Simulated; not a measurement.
# Be5Pd: which structure is lowest

Aim: relax 3 candidate structures of Be5Pd by the same steps and rank them by energy.

Program: an electronic-structure code. Level of theory: DFT r2SCAN, scalar-relativistic, plane waves, PAW. These are calculated values, not measurements.

## Step 1: The system as given

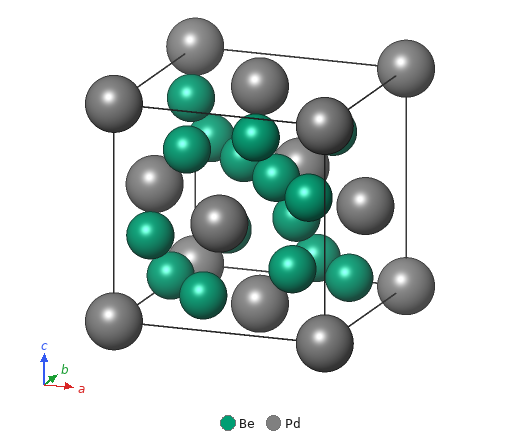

Start, viewed slightly off an axis; beryllium teal, palladium grey. Atoms on the faces are drawn again on the opposite ones. The cell drawn here is the conventional one.

Structure file:

```
Be Pd
1.0
     0.00000    2.98792    2.98792
     2.98792    0.00000    2.98792
     2.98792    2.98792    0.00000
Be Pd
5 1
Cartesian
  1.4940 1.4940 1.4940
  3.7326 3.7326 3.7326
  3.7326 2.2432 2.2432
  2.2432 3.7326 2.2432
  2.2432 2.2432 3.7326
  0.0000 0.0000 0.0000
```

This is candidate A: structure listed in a database for this formula (F-43m, No. 216).

## Step 2: A first look at the start (candidate A)

input.yaml reads:

```yaml
crystal:
  lattice:
    - [0.0, 2.9879166363, 2.9879166363]
    - [2.9879166363, 0.0, 2.9879166363]
    - [2.9879166363, 2.9879166363, 0.0]
  atoms:
    - { symbol: Be, position: [0.25, 0.25, 0.25] }
    - { symbol: Be, position: [0.62461445, 0.62461445, 0.62461445] }
    - { symbol: Be, position: [0.12615665, 0.62461445, 0.62461445] }
    - { symbol: Be, position: [0.62461445, 0.12615665, 0.62461445] }
    - { symbol: Be, position: [0.62461445, 0.62461445, 0.12615665] }
    - { symbol: Pd, position: [0.0, 0.0, 0.0] }
basis:
  ecutwfc: 500
kpoints:
  mp_grid: { grid: [6, 6, 6] }
hamiltonian:
  xc: r2scan
scf:
  occupations: { method: gaussian, width: 0.1 }
  lower_state_search: "off"
output:
  forces: true
  stress: true
  eigenvalues: true
```

Command:

```
$ dft run input.yaml --threads 1 --pin off --max-ram 2560MiB --backend cpu --events-out ev --progress --plain --runs-dir out
```

Log (excerpt; [...] marks lines left out):

```text
Warning: RAYON_NUM_THREADS=1 ignored (pool sized by the plan → 1); use --threads N
[...]
Pseudopotentials: kind: paw
Pseudopotential: Be, paw, valence charge 2, recommended cutoff 500 eV (meta_gga), Be.paw
Pseudopotential: Pd, paw, valence charge 18, recommended cutoff 500 eV (meta_gga), Pd.paw
Functional definition: r2SCAN
[...]
Crystal: 6 atoms, lattice volume = 53.350 Å³
Basis set: ecut = 500 eV, 1363 PW (Γ), exchange–correlation on 128×128×128 points (64 copies of the dense FFT grid, shifted against one another)
Bands: 20, of which v1, the nominal top of the filled ones, is band 14 counted from 1 (13 counted from 0)
Symmetry: 24 space group operations
[...]
  atom   1  Be    -0.00000000    -0.00000000    -0.00000000
  atom   2  Be     0.01098023     0.01098023     0.01098023
  atom   3  Be     0.01098023    -0.01098023    -0.01098023
  atom   4  Be    -0.01098023     0.01098023    -0.01098023
  atom   5  Be    -0.01098023    -0.01098023     0.01098023
  atom   6  Pd     0.00000000     0.00000000     0.00000000
[...]
--- Stress (GPa, compression-positive) ---
       -0.000816      -0.000000       0.000000
        0.000000      -0.000816       0.000000
        0.000000       0.000000      -0.000816
  P = ⅓ Tr σ = -0.0008 GPa (-0.008 kbar)
--- Band table (eV; the first three rows and the last of 16) ---
  k-point 0: bands = ["-76.6763", "-41.5296", "-41.5296", "-41.5296", "0.3642", "5.8659", "5.8659", "5.8659", "6.6009", "6.6009", "7.7798", "11.4305", "11.4305", "11.4305", "14.9268", "14.9511", "14.9511", "14.9511", "16.6482", "16.6482"]
[...]
```

Wall time 5.5 s (1 thread of Arm Neoverse V1, shared host); peak memory 0.44 GiB.

Read-out: pressure 0.0 GPa, largest force 0.02 eV/Å, gap on this mesh none (metal). The gap decides the next run's mesh: 12×12×12 points.

## Step 3: The relaxation (candidate A)

Changes to input.yaml since step 2:

```diff
@@ -15,3 +15,3 @@
 kpoints:
-  mp_grid: { grid: [6, 6, 6] }
+  mp_grid: { grid: [12, 12, 12] }
 hamiltonian:
@@ -20,3 +20,2 @@
   occupations: { method: gaussian, width: 0.1 }
-  lower_state_search: "off"
 output:
@@ -25 +24,6 @@
   eigenvalues: true
+relax:
+  adjacent_minimum: "off"
+  f_tol: 0.01
+  max_steps: 80
+  cell: { stress_tol: 0.05 }
```

Command:

```
$ dft run input.yaml --threads 1 --pin off --max-ram 2560MiB --backend cpu --events-out ev --progress --plain --runs-dir out
```

Log:

```text
Warning: RAYON_NUM_THREADS=1 ignored (pool sized by the plan → 1); use --threads N
Engine: dft, aarch64-unknown-linux-gnu
[... 4 set-up lines as earlier in the session ...]
  parameter k0 = 0.174
  parameter k1 = 0.065
  parameter a1 = 4.9479
  exchange = r2scan_x(k0 = k0, k1 = k1, a1 = a1)
  correlation = r2scan_c
Crystal: 6 atoms, lattice volume = 53.350 Å³
Basis set: ecut = 500 eV, 1363 PW (Γ), exchange–correlation on 128×128×128 points (64 copies of the dense FFT grid, shifted against one another)
Bands: 20, of which v1, the nominal top of the filled ones, is band 14 counted from 1 (13 counted from 0)
[... 1 set-up line as earlier in the session ...]
Space group: F-43m (ITA 216), of the structure as read, at distance tolerance 3.8e-5 Å
k-points: 72 of 1728 (time reversal used)
Non-local potential: Be, projectors of the file, l = 0: 2, l = 1: 2, l = 2: 1
Non-local potential: Pd, projectors of the file, l = 0: 2, l = 1: 2, l = 2: 2, l = 3: 1
PAW form: soft (Blöchl's): semilocal exchange-correlation on the pseudo side does not see the compensation charge
PAW frozen core: Be, regenerated for the run's functional (the file was generated under x = pbe(κ = 0.804, μ = 0.2195149727645171), c = pbe(β = 0.06672455060314922))
PAW frozen core: Pd, regenerated for the run's functional (the file was generated under x = pbe(κ = 0.804, μ = 0.2195149727645171), c = pbe(β = 0.06672455060314922))
PAW one-centre angular grid: Be, 302 points (default); XC on 255 of its mesh's 2635 points in the sphere
PAW one-centre angular grid: Pd, 590 points (default); XC on 160 Gauss nodes
Initial density: superposition of atomic densities (neutral atoms: chi_scale 0, normalization atom), corrected by the library's trained network
Initial wavefunctions: pseudopotential atomic-orbital guess
Functional: x = r2scan, c = r2scan; τ floored in thin density (d = 2e-4 eV/Å³)
SCF iter   1: F=—  HF=-7454.280832 eV  |F-HF|=—  |Δ(HF+E_count)|=         —  Δρ=7.91e-3  dr2=2.16e-2  dr2_τ=1.47e-1  ethr=1.77e-3  ⟨swp⟩=5.6  Hψ=7138  notcnv=0  defer=19
preconditioner: auto → Kerker (q_TF=auto, 2.450 Å⁻¹)  [metal: Δε(μ)=0.039 eV  Ē_g=9.789 eV  σ=0.100 eV  W_gap=0.21  n_scr=14 (ndim 8)  ℏωp=22.7 eV  f_vac=0.000  D(μ)=0.70/eV (n_scr^D=0)]
SCF iter   2: F=—  HF=-7454.341933 eV  |F-HF|=—  |Δ(HF+E_count)|=   6.11e-2  Δρ=4.99e-3  dr2=1.31e-2  dr2_τ=1.30e-4  ethr=7.73e-5  ⟨swp⟩=2.0  Hψ=3079  notcnv=0  defer=89
SCF iter   3: F=—  HF=-7454.338408 eV  |F-HF|=—  |Δ(HF+E_count)|=   3.52e-3  Δρ=9.27e-4  dr2=5.73e-4  dr2_τ=2.93e-4  ethr=4.68e-5  ⟨swp⟩=2.0  Hψ=2064  notcnv=0  defer=89
SCF iter   4: F=—  HF=-7454.338392 eV  |F-HF|=—  |Δ(HF+E_count)|=   1.58e-5  Δρ=4.49e-4  dr2=6.28e-5  dr2_τ=1.26e-5  ethr=2.05e-6  ⟨swp⟩=2.8  Hψ=2362  notcnv=0  defer=89
SCF iter   5: F=—  HF=-7454.338390 eV  |F-HF|=—  |Δ(HF+E_count)|=   2.07e-6  Δρ=1.65e-4  dr2=1.30e-5  dr2_τ=9.72e-7  ethr=2.24e-7  ⟨swp⟩=2.0  Hψ=2248  notcnv=0  defer=89
SCF iter   6: F=—  HF=-7454.338389 eV  |F-HF|=—  |Δ(HF+E_count)|=   9.63e-7  Δρ=4.90e-5  dr2=1.08e-6  dr2_τ=5.17e-8  ethr=4.65e-8  ⟨swp⟩=2.0  Hψ=1833  notcnv=0  defer=89
SCF iter   7: F=-7454.338389 eV  HF=-7454.338389 eV  |F-HF|=1.09e-9  |Δ(HF+E_count)|=   8.74e-9  Δρ=7.99e-6  dr2=2.47e-8  dr2_τ=1.77e-9  ethr=3.57e-10  ⟨swp⟩=7.0  Hψ=6255  notcnv=0
SCF 1 converged in 7 iterations: F = -7454.338389 eV  dr2 = 2.47e-8
relax step   1: F+E_penalty+E_count = -7454.33838932 eV  Δ(F+E_penalty+E_count) = +0.000e0 eV  max|allowed force component| = 3.327e-2 eV/Å  Δτ_max = 0.0000 Å  P = -0.092 GPa  Ω = 53.350 Å³  (7 SCF iters, dr2 threshold 1.00e-7 eV, accepted)
Crystal: 6 atoms, lattice volume = 53.326 Å³
Initial density: handed on by an earlier stage of this run
Initial wavefunctions: those handed on with the density
iter 1 solved again at ethr=4.93e-7 eV; its pass at ethr=3.10e-3 eV (dr2=1.38e-4 eV) is discarded
SCF iter   1: F=—  HF=-7454.338668 eV  |F-HF|=—  |Δ(HF+E_count)|=         —  Δρ=3.49e-4  dr2=1.35e-4  dr2_τ=7.08e-6  ethr=4.93e-7  ⟨swp⟩=1.1  Hψ=6710  notcnv=0
preconditioner: auto → Kerker (q_TF=auto, 2.451 Å⁻¹)  [metal: Δε(μ)=0.044 eV  Ē_g=9.811 eV  σ=0.100 eV  W_gap=0.24  n_scr=14 (ndim 8)  ℏωp=22.7 eV  f_vac=0.000  D(μ)=0.72/eV (n_scr^D=0)]
SCF iter   2: F=—  HF=-7454.338650 eV  |F-HF|=—  |Δ(HF+E_count)|=   1.88e-5  Δρ=2.13e-4  dr2=5.13e-5  dr2_τ=6.08e-7  ethr=4.83e-7  ⟨swp⟩=1.0  Hψ=1440  notcnv=0
SCF iter   3: F=—  HF=-7454.338632 eV  |F-HF|=—  |Δ(HF+E_count)|=   1.76e-5  Δρ=1.66e-4  dr2=1.83e-5  dr2_τ=1.98e-6  ethr=1.83e-7  ⟨swp⟩=2.6  Hψ=2067  notcnv=0
SCF iter   4: F=-7454.338628 eV  HF=-7454.338628 eV  |F-HF|=1.92e-8  |Δ(HF+E_count)|=   3.84e-6  Δρ=1.24e-5  dr2=4.82e-8  dr2_τ=4.45e-9  ethr=2.47e-10  ⟨swp⟩=3.9  Hψ=6065  notcnv=0
SCF 2 converged in 4 iterations: F = -7454.338628 eV  dr2 = 4.82e-8
relax step   2: F+E_penalty+E_count = -7454.33862817 eV  Δ(F+E_penalty+E_count) = -2.389e-4 eV  max|allowed force component| = 1.310e-2 eV/Å  Δτ_max = 0.0014 Å  P = -0.016 GPa  Ω = 53.326 Å³  energy of the carried Pulay correction = +1.022e-5 eV  (4 SCF iters, dr2 threshold 6.92e-8 eV, accepted)
Crystal: 6 atoms, lattice volume = 53.323 Å³
iter 1 solved again at ethr=1.87e-7 eV; its pass at ethr=3.10e-3 eV (dr2=5.25e-5 eV) is discarded
SCF iter   1: F=—  HF=-7454.338690 eV  |F-HF|=—  |Δ(HF+E_count)|=         —  Δρ=2.08e-4  dr2=5.13e-5  dr2_τ=1.53e-6  ethr=1.87e-7  ⟨swp⟩=1.2  Hψ=6722  notcnv=0
preconditioner: auto → Kerker (q_TF=auto, 2.451 Å⁻¹)  [metal: Δε(μ)=0.044 eV  Ē_g=9.812 eV  σ=0.100 eV  W_gap=0.24  n_scr=14 (ndim 8)  ℏωp=22.7 eV  f_vac=0.000  D(μ)=0.72/eV (n_scr^D=0)]
SCF iter   2: F=—  HF=-7454.338679 eV  |F-HF|=—  |Δ(HF+E_count)|=   1.13e-5  Δρ=1.32e-4  dr2=2.13e-5  dr2_τ=3.11e-8  ethr=1.83e-7  ⟨swp⟩=1.0  Hψ=1440  notcnv=0
SCF iter   3: F=—  HF=-7454.338670 eV  |F-HF|=—  |Δ(HF+E_count)|=   8.21e-6  Δρ=3.52e-5  dr2=7.01e-7  dr2_τ=8.46e-8  ethr=7.60e-8  ⟨swp⟩=2.2  Hψ=1997  notcnv=0
SCF iter   4: F=—  HF=-7454.338670 eV  |F-HF|=—  |Δ(HF+E_count)|=   1.11e-7  Δρ=6.41e-6  dr2=1.61e-8  dr2_τ=1.79e-9  ethr=2.50e-9  ⟨swp⟩=2.9  Hψ=2475  notcnv=0
SCF iter   5: F=-7454.338670 eV  HF=-7454.338670 eV  |F-HF|=9.19e-10  |Δ(HF+E_count)|=   1.01e-8  Δρ=1.82e-6  dr2=1.98e-9  dr2_τ=2.10e-11  ethr=3.83e-11  ⟨swp⟩=3.6  Hψ=3891  notcnv=0
SCF 3 converged in 5 iterations: F = -7454.338670 eV  dr2 = 1.98e-9
relax step   3: F+E_penalty+E_count = -7454.33867029 eV  Δ(F+E_penalty+E_count) = -4.211e-5 eV  max|allowed force component| = 5.503e-5 eV/Å  Δτ_max = 0.0009 Å  P = -0.000 GPa  Ω = 53.323 Å³  energy of the carried Pulay correction = +1.176e-5 eV  (5 SCF iters, dr2 threshold 1.07e-8 eV, accepted)
Initial wavefunctions: pseudopotential atomic-orbital guess (no wavefunctions were taken with the density)
iter 1 solved again at ethr=2.45e-8 eV; its pass at ethr=3.10e-3 eV (dr2=6.85e-6 eV) is discarded
SCF iter   1: F=—  HF=-7454.338654 eV  |F-HF|=—  |Δ(HF+E_count)|=         —  Δρ=2.51e-6  dr2=2.15e-9  dr2_τ=1.56e-9  ethr=2.45e-8  ⟨swp⟩=3.1  Hψ=10932  notcnv=0
SCF iter   2: F=—  HF=-7454.338656 eV  |F-HF|=—  |Δ(HF+E_count)|=   1.98e-6  Δρ=1.54e-6  dr2=8.19e-10  dr2_τ=7.19e-11  ethr=7.67e-12  ⟨swp⟩=2.1  Hψ=2466  notcnv=0
SCF iter   3: F=—  HF=-7454.338656 eV  |F-HF|=—  |Δ(HF+E_count)|=  3.09e-11  Δρ=7.68e-7  dr2=3.90e-10  dr2_τ=3.59e-11  ethr=2.92e-12  ⟨swp⟩=2.9  Hψ=2238  notcnv=0
SCF iter   4: F=-7454.338656 eV  HF=-7454.338656 eV  |F-HF|=0.00e0  |Δ(HF+E_count)|=  6.73e-11  Δρ=1.47e-7  dr2=8.96e-12  dr2_τ=6.31e-13  ethr=1.00e-12  ⟨swp⟩=3.0  Hψ=5018  notcnv=0
SCF 4 converged in 4 iterations: F = -7454.338656 eV  dr2 = 8.96e-12
relax step   4: F+E_penalty+E_count = -7454.33865558 eV  Δ(F+E_penalty+E_count) = +1.471e-5 eV  max|allowed force component| = 7.133e-5 eV/Å  Δτ_max = 0.0000 Å  P = -0.001 GPa  Ω = 53.323 Å³  stress off target by 6.51e-4 GPa  SCF on the basis re-selected at this cell (its energy is not comparable with the rows above)  (4 SCF iters)
basis re-selected at this cell: Δ(F+E_penalty+E_count) = +1.471e-5 eV, ΔP = -0.000 GPa vs the last step (what re-selecting the basis moved, of the pressure what is left beyond the Pulay correction that the steps carried, after the strain that the cell walked since its last selection, with what the two solves' SCF thresholds leave and, on support functions, any second-order correction that the steps lacked; it is no measure of the basis error at this ecutwfc). This SCF's stress stands 6.51e-4 GPa from its target on what of the cell is left free (relax.cell.stress_tol is 5.00e-2 GPa) and its largest allowed force component is 7.13e-5 eV/Å (relax.f_tol is 1.00e-2 eV/Å): within both
SCF converged after 4 iterations
Free energy (F): -7454.338656 eV
Harris-Foulkes:  -7454.338656 eV  (|F-HF|=0.00e0)
Internal energy: -7454.335054 eV  (E = F + TS)
E sigma→0 (E₀):  -7454.336855 eV
Entropy (-TS):   -0.003601 eV (-0.600 meV/atom)
Fermi energy:    11.555329 eV
--- Per-component energies (eV) ---
  E_band       = -266.924769
  E_kinetic    = 617.099074
  E_local      = -2855.878605  (includes V_loc(G=0)·N_el)
  E_nonlocal   = 234.895614
  E_hartree    = 1206.626746
  E_xc         = -256.724812
  E_vxc        = -347.970031  (∫ρ·V_xc dr)
  E_paw        = -4074.340746  (= ΣΔE_a)
  E_vpaw       = -350.887653  (= ΣTr[D̂ρ^β])
  E_aug_tail   = 0.000119  (compensation charges beyond the density's cutoff)
  E_vtau       = 22.563344  (kinetic-family band-sum trace: ∫τ·v_τ [+ j·A + Jᵃ·Aᵃ] dr)
  E_ewald      = -2325.500223
  E_core_change = -0.512222  (= ΣΔE_core)
  E_smearing   = -0.003601  (= −TS)
  E_closure    = 0.000000  (closes the sum)
  Σ components = -7454.338656   (vs F -7454.338656, Δ=0.00e0)
--- Forces (eV/Å), atoms counted from 1 ---
  atom   1  Be    -0.00000000    -0.00000000     0.00000000
  atom   2  Be    -0.00007133    -0.00007133    -0.00007133
  atom   3  Be    -0.00007133     0.00007133     0.00007133
  atom   4  Be     0.00007133    -0.00007133     0.00007133
  atom   5  Be     0.00007133     0.00007133    -0.00007133
  atom   6  Pd    -0.00000000     0.00000000    -0.00000000
  max |Σ_I F_I| component: 2.77e-17 eV/Å
--- Stress (GPa, compression-positive) ---
       -0.000651      -0.000000      -0.000000
       -0.000000      -0.000651       0.000000
       -0.000000       0.000000      -0.000651
  P = ⅓ Tr σ = -0.0007 GPa (-0.007 kbar)
--- Band table (eV; the first three rows and the last of 72) ---
  k-point 0: bands = ["-76.6827", "-41.5345", "-41.5345", "-41.5345", "0.3670", "5.8658", "5.8658", "5.8658", "6.6018", "6.6018", "7.7760", "11.4394", "11.4394", "11.4394", "14.9371", "14.9604", "14.9604", "14.9604", "16.6538", "16.6538"]
  k-point 1: bands = ["-76.6827", "-41.5346", "-41.5345", "-41.5345", "0.4455", "5.7697", "5.8890", "5.8890", "6.6046", "6.6046", "7.7875", "10.9630", "11.4020", "11.4020", "14.7581", "14.7581", "14.9369", "15.5054", "16.6014", "16.6014"]
  k-point 2: bands = ["-76.6827", "-41.5350", "-41.5346", "-41.5346", "0.6792", "5.4944", "5.9408", "5.9408", "6.6335", "6.6335", "7.7872", "10.0641", "11.2593", "11.2593", "14.3425", "14.3425", "14.9501", "16.5784", "16.7081", "16.7081"]
  k-point 71: bands = ["-76.6826", "-41.5361", "-41.5360", "-41.5355", "3.8626", "4.1724", "4.7333", "5.0542", "7.2085", "7.3861", "7.4619", "7.5333", "8.3621", "11.3827", "11.7480", "15.4594", "15.5668", "18.6304", "20.2289", "20.2635"]
--- Relaxed structure (3 steps of the walk, 3 accepted, 1 SCFs on fresh bases) ---
  F+E_penalty+E_count = -7454.33865558 eV   max|allowed force component| = 7.133e-5 eV/Å   (the final SCF, on the basis selected at the relaxed cell)
  cell:  # Å, volume = 53.3226 Å³
    - [-3.3597609341905293e-34, 2.98740318502356, 2.98740318502356]
    - [2.98740318502356, -4.012605475905278e-34, 2.98740318502356]
    - [2.98740318502356, 2.98740318502356, -1.8948414747330479e-34]
  atoms:
    - { symbol: Be, position: [0.24999999999999997, 0.24999999999999997, 0.24999999999999997] }
    - { symbol: Be, position: [0.6248339868158475, 0.6248339868158475, 0.6248339868158475] }
    - { symbol: Be, position: [0.12549803955245753, 0.6248339868158475, 0.6248339868158475] }
    - { symbol: Be, position: [0.6248339868158475, 0.12549803955245753, 0.6248339868158475] }
    - { symbol: Be, position: [0.6248339868158475, 0.6248339868158475, 0.12549803955245753] }
    - { symbol: Pd, position: [2.4190817091159778e-20, -3.023852136394982e-20, 6.0477042727899595e-21] }
```

Run time: 72 s. Hardware: 1 thread of Arm Neoverse V1, shared host; peak memory 0.53 GiB.

Step by step:

```csv
step,E - E(step 1) (eV/cell),largest force component (eV/Å),pressure (GPa),volume (Å³)
1,0.0000,0.0333,-0.09,53.35
2,-0.0002,0.0131,-0.02,53.33
3,-0.0003,0.0001,0.00,53.32
4,-0.0003,0.0001,0.00,53.32
```

Step 1 is the start. Step 4 repeats the geometry before it on a plane-wave basis chosen anew for that cell, so its energy need not be comparable with the rows above.

Lengths and angles in the start's conventional setting:

|  | before | after | change |
| --- | --- | --- | --- |
| a (Å) | 5.976 | 5.975 | 0.0 % |
| b (Å) | 5.976 | 5.975 | 0.0 % |
| c (Å) | 5.976 | 5.975 | 0.0 % |
| volume (Å³/atom) | 8.89 | 8.89 | -0.1 % |
| shortest distance (Å) | 2.106 | 2.110 | +0.2 % |
| space group (0.01 Å) | F-43m | F-43m | same |

Forces and stress were held to the start's 24 operations: a distortion of lower symmetry was not tested.

## Step 4: Changed: n_extra_bands 2, f_tol 0.02, max_displacement 0.05

Changes to input.yaml since step 3:

```diff
@@ -20,10 +20,12 @@
   occupations: { method: gaussian, width: 0.1 }
+  n_extra_bands: 2
 output:
   forces: true
+  eigenvalues: true
   stress: true
-  eigenvalues: true
 relax:
   adjacent_minimum: "off"
-  f_tol: 0.01
+  f_tol: 0.02
   max_steps: 80
   cell: { stress_tol: 0.05 }
+  max_displacement: 0.05
```

Command:

```
$ dft run input.yaml --threads 1 --pin off --max-ram 2560MiB --backend cpu --events-out ev --progress --plain --runs-dir out
```

Log (excerpt; [...] marks lines left out):

```text
Warning: RAYON_NUM_THREADS=1 ignored (pool sized by the plan → 1); use --threads N
scf.n_extra_bands = 2 over 14 filled bands (N_el = 28.0): the run solves 16 bands
[...]
[... 4 set-up lines as earlier in the session ...]
[...]
Crystal: 6 atoms, lattice volume = 53.350 Å³
[...]
  atoms:
    - { symbol: Be, position: [0.25, 0.25, 0.25] }
    - { symbol: Be, position: [0.6247472301288234, 0.6247472301288234, 0.6247472301288234] }
    - { symbol: Be, position: [0.12575830961353007, 0.6247472301288234, 0.6247472301288233] }
    - { symbol: Be, position: [0.6247472301288234, 0.12575830961353007, 0.6247472301288233] }
    - { symbol: Be, position: [0.6247472301288234, 0.6247472301288234, 0.12575830961353007] }
    - { symbol: Pd, position: [3.0238521363949448e-21, -3.0238521363949538e-21, 3.0238521363950072e-21] }
```

Run time: 52 s. Hardware: 1 thread of Arm Neoverse V1, shared host; peak memory 0.53 GiB.

| run | ending | energy change | pressure (GPa) | gap (eV) | force (eV/Å) | cycles | time |
| --- | --- | --- | --- | --- | --- | --- | --- |
| step 3 | converged | 0 | 0.0 | 0.00 | 0.00 | - | 72 s |
| variant | converged | 0.0 meV/atom | 0.0 | 0.00 | 0.02 | - | 52 s |

The band count, convergence setting and walk settings should not change a converged result, yet the energy moves by 0.0 meV/atom, and the largest force goes from 0.00 to 0.02 eV/Å, which shows how tightly either run is converged.

## Step 5: Candidate B: CaCu5 type (P6/mmm, No. 191)

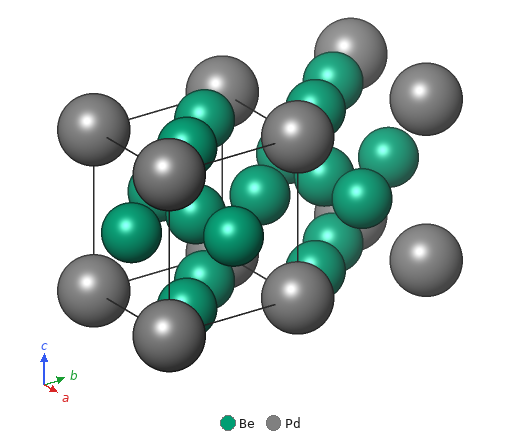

The start of candidate B, seen slightly off an axis (beryllium teal, palladium grey); 1×2×1 cells, with atoms on the faces drawn twice.

```cif
data_structure
_symmetry_space_group_name_H-M 'P6/mmm'
_symmetry_Int_Tables_number 191
_cell_length_a 4.2992
_cell_length_b 4.2992
_cell_length_c 3.4529
_cell_angle_alpha 90.000
_cell_angle_beta 90.000
_cell_angle_gamma 120.000
_cell_volume 55.27
loop_
_atom_site_label
_atom_site_type_symbol
_atom_site_symmetry_multiplicity
_atom_site_Wyckoff_symbol
_atom_site_fract_x
_atom_site_fract_y
_atom_site_fract_z
_atom_site_occupancy
Be1 Be 2 c 0.33333 0.66667 0.00000 1
Be2 Be 3 g 0.50000 0.00000 0.50000 1
Pd1 Pd 1 a 0.00000 0.00000 0.00000 1
```

## Step 6: A first look at the start (candidate B)

input.yaml reads:

```yaml
crystal:
  lattice:
    - [4.2992484758, 0.0, 0.0]
    - [-2.1496242379, 3.7232583972, 0.0]
    - [0.0, 0.0, 3.4529397207]
  atoms:
    - { symbol: Be, position: [0.3333333333, 0.6666666667, 0.0] }
    - { symbol: Be, position: [0.6666666667, 0.3333333333, 0.0] }
    - { symbol: Be, position: [0.5, 0.0, 0.5] }
    - { symbol: Be, position: [0.5, 0.5, 0.5] }
    - { symbol: Be, position: [0.0, 0.5, 0.5] }
    - { symbol: Pd, position: [0.0, 0.0, 0.0] }
basis:
  ecutwfc: 500
kpoints:
  mp_grid: { grid: [6, 6, 6] }
hamiltonian:
  xc: r2scan
scf:
  occupations: { method: gaussian, width: 0.1 }
  lower_state_search: "off"
output:
  forces: true
  stress: true
  eigenvalues: true
```

Command:

```
$ dft run input.yaml --threads 1 --pin off --max-ram 2560MiB --backend cpu --events-out ev --progress --plain --runs-dir out
```

Log (excerpt; [...] marks lines left out):

```text
Warning: RAYON_NUM_THREADS=1 ignored (pool sized by the plan → 1); use --threads N
[...]
[... 4 set-up lines as earlier in the session ...]
[...]
Crystal: 6 atoms, lattice volume = 55.272 Å³
[...]
  atom   6  Pd     0.00000000    -0.00000000     0.00000000
[...]
--- Stress (GPa, compression-positive) ---
       -5.410122       0.000000       0.000000
        0.000000      -5.410122       0.000000
        0.000000       0.000000       4.135895
  P = ⅓ Tr σ = -2.2281 GPa (-22.281 kbar)
--- Band table (eV; the first three rows and the last of 28) ---
  k-point 0: bands = ["-76.7623", "-41.7019", "-41.7019", "-41.4737", "-0.0040", "5.4492", "5.4492", "6.5771", "6.8345", "7.6681", "7.6681", "8.2497", "9.3629", "9.3629", "12.7004", "12.7004", "14.8879", "16.7878", "17.3573"]
[...]
```

Run time: 5.8 s. Hardware: 1 thread of Arm Neoverse V1, shared host; peak memory 0.44 GiB.

Read-out: pressure -2.2 GPa, largest force 0.00 eV/Å, gap on this mesh none (metal). By this gap the next run takes a mesh of 12×12×12.

(Continued in part 2 of 3.)
